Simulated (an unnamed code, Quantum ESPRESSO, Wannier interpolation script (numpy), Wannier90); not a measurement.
# Spin Hall response of NbRe, part 2 of 2

Wanted: a Wannier model of NbRe with spin–orbit coupling and its spin Hall conductivity.

Quantum ESPRESSO and Wannier90; PBE, plane waves, spinors with spin–orbit coupling; Wannier interpolation.

So far. Step 2 (The state with spin–orbit coupling): The run, held to time reversal, converged; its Fermi energy lies at 21.28 eV on this program's zero.

### 7. Check of the interpolation

Level of this step: PBE plane-wave DFT on spinors with spin-orbit coupling, PseudoDojo norm-conserving fully relativistic potentials; Wannier interpolation (Wannier90).

Before any sum the model is held against the path.

File w.win:

```
(the same file with)
geninterp = true
```

Run with:

```sh
$ OMP_NUM_THREADS=1 postw90.x w > geninterp.out
```

What it wrote:

```text
[excerpt: banners, tables of k-points and intermediate centres left out]
                                    SYSTEM
                                    ------
                              Lattice Vectors (Ang)
                    a_1     1.593354  -2.261682   0.000000
                    a_2     1.593354   2.261682   0.000000
                    a_3     0.000000   0.000000   4.530293
                   Unit Cell Volume:      32.65128  (Ang^3)
                        Reciprocal-Space Vectors (Ang^-1)
                    b_1     1.971685  -1.389051   0.000000
                    b_2     1.971685   1.389051  -0.000000
                    b_3    -0.000000   0.000000   1.386927
 *----------------------------------------------------------------------------*
 |   Site       Fractional Coordinate          Cartesian Coordinate (Ang)     |
 +----------------------------------------------------------------------------+
 | nb   1   0.00000   0.00000   0.00000   |    0.00000   0.00000   0.00000    |
 | re   1   0.50000   0.50000   0.50000   |    1.59335   0.00000   2.26515    |
 *----------------------------------------------------------------------------*
 *-------------------------------- POSTW90 -----------------------------------*
 |  Number of Wannier Functions               :                36             |
 |  Number of electrons per state             :                 1             |
 |  Scissor shift applied to conduction bands :             0.000             |
 |  Number of valence bands                   :       not defined             |
 |  Fermi energy (eV)                         :             0.000             |
 |  Output verbosity (1=low, 5=high)          :                 1             |
 |  Timing Level (1=low, 5=high)              :                 1             |
[... cut ...]
 *----------------------------------------------------------------------------*
 *------------------------Generic Band Interpolation--------------------------*
 |  Compute Properties at given k-points      :                 T             |
 |  Calculate band gradients                  :                 F             |
 |  Write data into a single file             :                 T             |
 *----------------------------------------------------------------------------*
 *---------------------------------- K-MESH ----------------------------------*
 +----------------------------------------------------------------------------+
 |                    Distance to Nearest-Neighbour Shells                    |
 |                    ------------------------------------                    |
 |          Shell             Distance (Ang^-1)          Multiplicity         |
 |          -----             -----------------          ------------         |
 +----------------------------------------------------------------------------+
 | The b-vectors are chosen automatically                                     |
 | The following shells are used:                       1,  2,  3             |
 +----------------------------------------------------------------------------+
 |                        Shell   # Nearest-Neighbours                        |
 |                        -----   --------------------                        |
 |                          1               2                                 |
 |                          2               4                                 |
 |                          3               2                                 |
 +----------------------------------------------------------------------------+
 | Completeness relation is fully satisfied [Eq. (B1), PRB 56, 12847 (1997)]  |
 +----------------------------------------------------------------------------+
 |                  b_k Vectors (Ang^-1) and Weights (Ang^2)                  |
 |                  ----------------------------------------                  |
 |            No.         b_k(x)      b_k(y)      b_k(z)        w_b           |
 |            ---        --------------------------------     --------        |
 +----------------------------------------------------------------------------+
 |                           b_k Directions (Ang^-1)                          |
 |                           -----------------------                          |
 |            No.           x           y           z                         |
 |            ---        --------------------------------                     |
 +----------------------------------------------------------------------------+
 Reading restart information from file w.chk :
 written on   at 21:30:37 ... done
 *---------------------------------------------------------------------------*
 |                      Generic Band Interpolation routines                  |
 *---------------------------------------------------------------------------*
 |                                All done.                                  |
 *---------------------------------------------------------------------------*
 *===========================================================================*
 *===========================================================================*
 All done: postw90 exiting
```

Wannier model against the run's bands. Electronic bands along the path, in eV, zero at the Fermi level; # counts the bands kept:

```tsv
point	#9	#10	#11	#12	#13	#14	#15	#16
Γ	-1.22	-1.22	-0.82	-0.82	1.11	1.11	1.18	1.18
Y	0.79	0.79	1.82	1.82	2.75	2.75	3.86	3.86
C0	-1.14	-1.14	1.67	1.67	2.12	2.12	2.30	2.30
Σ0	-1.14	-1.14	1.67	1.67	2.12	2.12	2.30	2.30
Γ	-1.22	-1.22	-0.82	-0.82	1.11	1.11	1.18	1.18
Z	-1.50	-1.50	-1.21	-1.21	0.33	0.33	0.55	0.55
```

The same for DFT:

```tsv
point	#9	#10	#11	#12	#13	#14	#15	#16
Γ	-1.22	-1.22	-0.82	-0.82	1.11	1.11	1.18	1.18
Y	0.93	0.93	1.82	1.82	2.75	2.75	3.71	3.71
C0	-1.12	-1.12	1.69	1.69	2.11	2.11	2.31	2.31
Σ0	-1.12	-1.12	1.69	1.69	2.11	2.11	2.31	2.31
Γ	-1.22	-1.22	-0.82	-0.82	1.11	1.11	1.18	1.18
Z	-1.50	-1.50	-1.12	-1.12	0.33	0.33	0.55	0.55
```

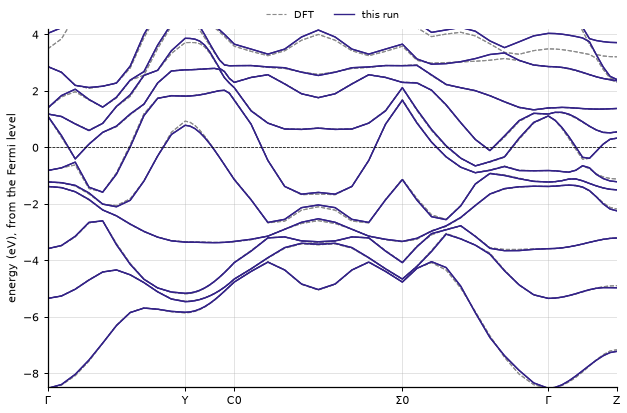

Electronic bands along the path; dashed: DFT.

Numbers from this step:

```yaml
miss_along_the_path_near_the_fermi_energy_r_m_s: 0.0314 eV
miss_along_the_path_near_the_fermi_energy_largest: 0.1457 eV
```

### 8. Interpolation on dense meshes

Now the model is summed over the zone. Several meshes show the convergence; the finer ones use the symmetry of the state to skip equivalent points.

A script takes Wannier90's subspace and gauge as they are, with no iterations of its own, and reads the exact spin matrices. Pairs of states closer than 0.02 eV are damped in the spin and orbital sums (the key broadening serves the optics alone). Meshes are rounded to multiples of the Wannier mesh, and the results are averaged over the point group, which imposes its zeros and equalities. The key l_leaves_out drops the listed p shells from the orbital operator. 

File berry.in:

```
seed = w
model = wannier90
reduce_mesh = true
fermi_energy = 21.27891
temperature = 300
threads = 2
electrons = 12
meshes = 20 20 12  40 40 24  60 60 36
outer_window = 12.55 61.81
frozen_window = 12.55 24.28
l_leaves_out = 2 5  # p shells of the metals
broadening = 0.05
```

Run with:

```sh
$ python berry.py berry.in
```

What it wrote:

```text
Wannier interpolation of Berry-phase quantities

 bands 74, functions 36, k-points 75 (5 5 3), neighbours 8
 states in the outer window: 68 to 72; frozen: 16 to 20
 subspace: Omega_I = 33.1315 A^2 [...]; least singular value of the projections 3.99e-02; [...]; share on the trial orbitals 0.9682
 total spread 56.1692 A^2
   n      centre (A)                     spread (A^2)
   1    0.0000    0.0000    0.0000     2.3008
   2    0.0000    0.0000    0.0000     2.3008
   3    0.0000    0.0000    0.0000     2.3217
   4    0.0000    0.0000    0.0000     2.3217
   5    0.0000    0.0000    0.0000     2.3089
   6    0.0000    0.0000    0.0000     2.3089
[...]
sums are averaged over 16 operations of the point group (8 with time reversal)
 Fermi level of the model for 12 electrons at 300 K: 21.3431 eV (+64 meV from the typed one)
 model ready after 7 s

 anomalous Hall conductivity at the Fermi level (S/cm)
   mesh            T = 0: yz          zx          xy    |  T: yz          zx          xy       seconds   points summed
   20   20   12          0.0         0.0         0.0  |         0.0         0.0         0.0       5.8      4800
   40   40   24          0.0         0.0         0.0  |         0.0         0.0         0.0       9.4      7875
   60   60   36          0.0         0.0         0.0  |         0.0         0.0         0.0      26.7     22575
 mesh 20 20 12: spin Hall z:xy x:yz y:zx    -233.0    -403.0    -275.5; orbital    4368.4    3693.7    5191.2; Nernst   0.000   0.000   0.000
 mesh 40 40 24: spin Hall z:xy x:yz y:zx    -223.7    -392.4    -285.9; orbital    4369.3    3692.7    5236.2; Nernst   0.000   0.000   0.000
 mesh 60 60 36: spin Hall z:xy x:yz y:zx    -217.5    -389.7    -286.6; orbital    4359.9    3691.8    5240.3; Nernst   0.000   0.000   0.000
 largest part removed by the averaging on the shifted mesh 20 20 12 (noise of model and mesh): ahc 0, shc 14, ohc 46

 at the Fermi level, T = 300 K: states below 12.001, density of states 1.131 /eV a cell
[...]
plasma energies xx yy zz (eV):    6.715    7.106    7.021
[...]
spin Hall conductivity ((hbar/e) S/cm); rows current, columns field
   x         0.0        0.0        0.0
             0.0        0.0     -389.7
             0.0      356.0        0.0
   y         0.0        0.0      365.3
             0.0        0.0        0.0
          -286.6        0.0        0.0
   z         0.0     -217.5        0.0
           275.7        0.0        0.0
             0.0        0.0        0.0
 orbital (atom-centred) Hall conductivity ((hbar/e) S/cm); rows current, columns field
   x         0.0        0.0        0.0
             0.0        0.0     3691.8
             0.0    -5054.5        0.0
   y         0.0        0.0    -4663.9
             0.0        0.0        0.0
          5240.3        0.0        0.0
   z         0.0     4359.9        0.0
         -4611.6        0.0        0.0
             0.0        0.0        0.0
[...]
done after 49 s
```

It took 49 s on 2 threads; peak memory 0.4 GiB; 96 s of CPU time.

Counting electrons on the dense mesh moves the Fermi energy by +64 meV from the typed one; the mesh and smearing of the self-consistent run and the miss of the model all enter. All sums of the script use the moved value.

The model follows the run's bands within 1.5 eV of the Fermi energy to 31 meV r.m.s. and 146 meV at worst, inside the 50 and 400 meV that were set as limits.

On the meshes from coarse to fine the spin Hall component z:xy at 300 K reads -233, -224 and -218 (hbar/e) S/cm. The last step changes it by about 3 %, in the same direction as the step before and not much less, so it is still drifting.

T = 300 K, mesh [60, 60, 36]. Spin Hall conductivity against shift of the Fermi energy, zero at the neutral filling; values in (hbar/e) S/cm:

```tsv
shift of the Fermi energy (eV)	z:xy	x:yz	y:zx
-1.4	-351	-245	-525
-1.2	-350	-531	-535
-1.0	-475	-527	-741
-0.8	-519	-474	-805
-0.6	-390	-191	-355
-0.4	-542	-255	-224
-0.2	-350	-386	-291
0.0	-217	-390	-287
0.2	-233	-356	-313
0.4	-254	-216	-322
0.6	-94.0	-59.0	-171
0.8	-26.4	45.6	-63.1
1.0	135	236	91.1
1.2	290	378	476
1.4	229	320	488
```

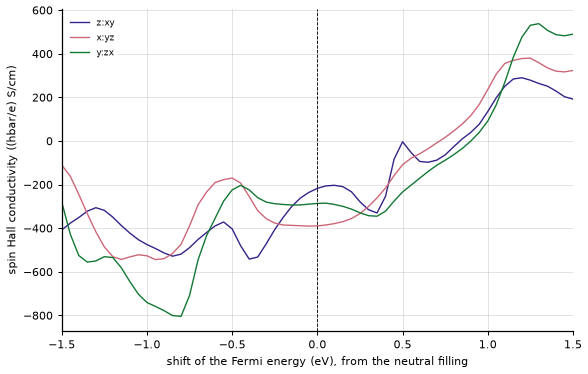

Spin Hall conductivity against shift of the Fermi energy.

Lorentzian half width 0.05 eV; sound only where both levels lie in the frozen window. The interband conductivity by photon energy:

```tsv
photon energy (eV)	Re xx (S/cm)	Re yy (S/cm)	Re zz (S/cm)
0.000	552	517	461
0.500	2491	2243	1955
1.000	4594	6185	5383
1.500	9888	7979	7804
2.000	9869	7796	8623
2.500	9056	7556	7770
3.000	10120	8840	9306
3.500	9989	9078	10578
4.000	9634	11600	10543
4.500	11012	12185	11892
5.000	12157	11927	12534
5.500	10702	11065	9127
6.000	8069	10079	7882
```

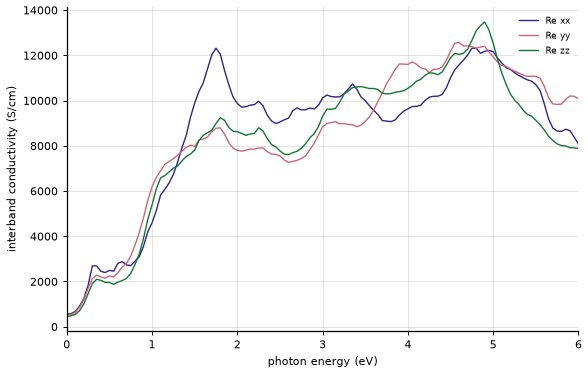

Interband conductivity, plotted against photon energy.

### 9. Spin Hall conductivity by postw90

postw90 gives one component by its own formula, as a check of size and sign.

File w.win:

```
(the same file with)
berry = true
berry_task = shc
shc_method = qiao
berry_kmesh = 15 15 9
shc_alpha = 1
shc_beta = 2
shc_gamma = 3
kubo_adpt_smr = false
kubo_smr_fixed_en_width = 0.02
fermi_energy_min = 20.2789
fermi_energy_max = 22.2789
fermi_energy_step = 0.1
```

Run with:

```sh
$ OMP_NUM_THREADS=1 mpirun -n 2 postw90.x w > shc.out
```

What it wrote:

```text
[excerpt: banners, tables of k-points and intermediate centres left out]
                                    SYSTEM
                                    ------
                              Lattice Vectors (Ang)
                    a_1     1.593354  -2.261682   0.000000
                    a_2     1.593354   2.261682   0.000000
                    a_3     0.000000   0.000000   4.530293
                   Unit Cell Volume:      32.65128  (Ang^3)
                        Reciprocal-Space Vectors (Ang^-1)
                    b_1     1.971685  -1.389051   0.000000
                    b_2     1.971685   1.389051  -0.000000
                    b_3    -0.000000   0.000000   1.386927
 *----------------------------------------------------------------------------*
 |   Site       Fractional Coordinate          Cartesian Coordinate (Ang)     |
 +----------------------------------------------------------------------------+
 | nb   1   0.00000   0.00000   0.00000   |    0.00000   0.00000   0.00000    |
 | re   1   0.50000   0.50000   0.50000   |    1.59335   0.00000   2.26515    |
 *----------------------------------------------------------------------------*
 *-------------------------------- POSTW90 -----------------------------------*
 |  Number of Wannier Functions               :                36             |
 |  Number of electrons per state             :                 1             |
 |  Scissor shift applied to conduction bands :             0.000             |
 |  Number of valence bands                   :       not defined             |
 |  Fermi energy     :      21 steps from   20.279 to   22.279 eV             |
 |  Output verbosity (1=low, 5=high)          :                 1             |
 |  Timing Level (1=low, 5=high)              :                 1             |
[... cut ...]
 +----------------------------------------------------------------------------+
 | Completeness relation is fully satisfied [Eq. (B1), PRB 56, 12847 (1997)]  |
 +----------------------------------------------------------------------------+
 |                  b_k Vectors (Ang^-1) and Weights (Ang^2)                  |
 |                  ----------------------------------------                  |
 |            No.         b_k(x)      b_k(y)      b_k(z)        w_b           |
 |            ---        --------------------------------     --------        |
 +----------------------------------------------------------------------------+
 |                           b_k Directions (Ang^-1)                          |
 |                           -----------------------                          |
 |            No.           x           y           z                         |
 |            ---        --------------------------------                     |
 +----------------------------------------------------------------------------+
 Reading restart information from file w.chk :
 written on   at 21:30:37 ... done
 Reading overlaps from w.mmn in get_AA_R
 Reading spin matrices from w.spn in get_SS_R : Created
 Reading spin matrices from w.spn in get_SHC_R : Created
 Reading overlaps from w.mmn in get_SHC_R
 Properties calculated in module  b e r r y
   * Spin Hall Conductivity
     Qiao's SHC (Phys.Rev.B 98.214402)
     Fermi energy scan
 Calculation started
   k-points       wall      diff
 Interpolation grid: 15 15 9
 Using fixed smearing
       fixed smearing width    0.020 eV
 Output data files related to Spin Hall conductivity:
   * w-shc-fermiscan.dat
 All done: postw90 exiting
```

T = 0 K, mesh [15, 15, 9]. The spin Hall conductivity, z:xy by shift of the Fermi energy, zero at the Fermi energy typed for the model:

```tsv
shift of the Fermi energy (eV)	spin Hall conductivity, z:xy ((hbar/e) S/cm)
-1.000	-502
-0.900	-502
-0.800	-549
-0.700	-957
-0.600	-515
-0.500	-443
-0.400	-665
-0.300	-363
-0.200	-376
-0.100	-287
0.000	-269
0.100	-125
0.200	-138
0.300	-301
0.400	-318
0.500	-477
0.600	-127
0.700	-721
0.800	235
0.900	-242
1.000	-118
```

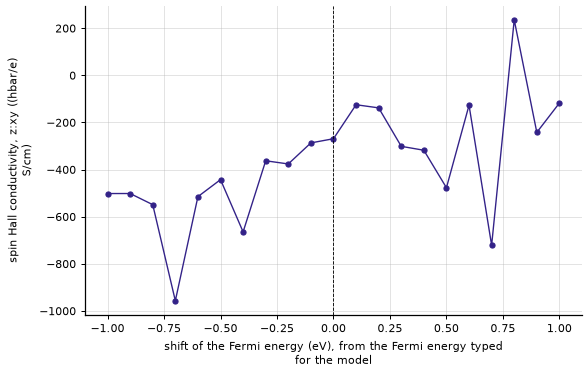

Spin Hall conductivity, z:xy against shift of the Fermi energy.

The scan is centred on the Fermi energy typed for the model. At zero temperature and on this coarse mesh it is a rough check: at zero shift it gives -269, and the dense sum at 300 K gave -218 for this component, at a Fermi energy moved by +64 meV.

### 10. A check by hand

The volume an atom is 16.33 Å³, and its cube root, d = 2.54 Å, serves as a length scale. One conductance quantum over that length gives (e²/h)/d = 3.874×10⁻⁵ S / 2.54×10⁻⁸ cm = 1525 S/cm. The computed -218 (ħ/e) × S/cm is -0.14 of that. For a sample with a resistivity of 50 μΩ cm (σ = 2×10⁴ S/cm, a value assumed for the example) the spin Hall angle, θ = (2e/ħ) σ_s/σ, would be 2 × -218/20000 = -2.2 %; authors who leave out the factor 2 quote half of that.

### 11. Summary of results

```json
{"spin Hall conductivity z:xy (spin:current,field) at 300 K": "-218 (hbar/e) S/cm", "orbital Hall conductivity z:xy at 300 K, atom-centred L of d and f shells and p of p-block atoms": "4360 (hbar/e) S/cm", "Wannier functions": "36, miss along the path 31 meV r.m.s. near the Fermi energy"}
```

What this shows: The spin Hall conductivity z:xy is -218 (hbar/e) S/cm. Within ±1.0 eV this spin Hall component is largest in size, about -542, with the Fermi energy shifted by -0.40 eV, and it changes sign in that range; away from zero shift the mesh wasn't checked. The largest component of the tensor is another one, x:yz with -390 on the last mesh and -392 on the one before. Along the transition series the intrinsic spin Hall conductivity tends to be negative up to about seven s and d electrons an atom and positive beyond, following the sign of L·S. This crystal has 6, and its sign follows the trend. Only the intrinsic part is computed; wherever there are carriers, scattering adds side-jump and skew parts of either sign. The cell comes from a database of computed structures and need not be a phase that has been made.

[Logs and program files are shortened in this print: banners, set-up blocks, solver, clock and traceback lines can be left out without a mark of their own.]

[Logs are printed without paths, hosts, clocks, repeated set-up lines and the standing remarks that a program may print on its own settings, such as how far it seeks lower states.]

[Hosts, paths, dates, database ids (printed as entryN), source tags and the programs' standing remarks are cut or masked in the printed files.]

[Where a cell is said to come from a database of computed structures, the database is the Materials Project.]

[Lattice constants of own cells that a recipe calls measured were typed without a cited source.]

[This study's Quantum ESPRESSO runs used version 7.5.]
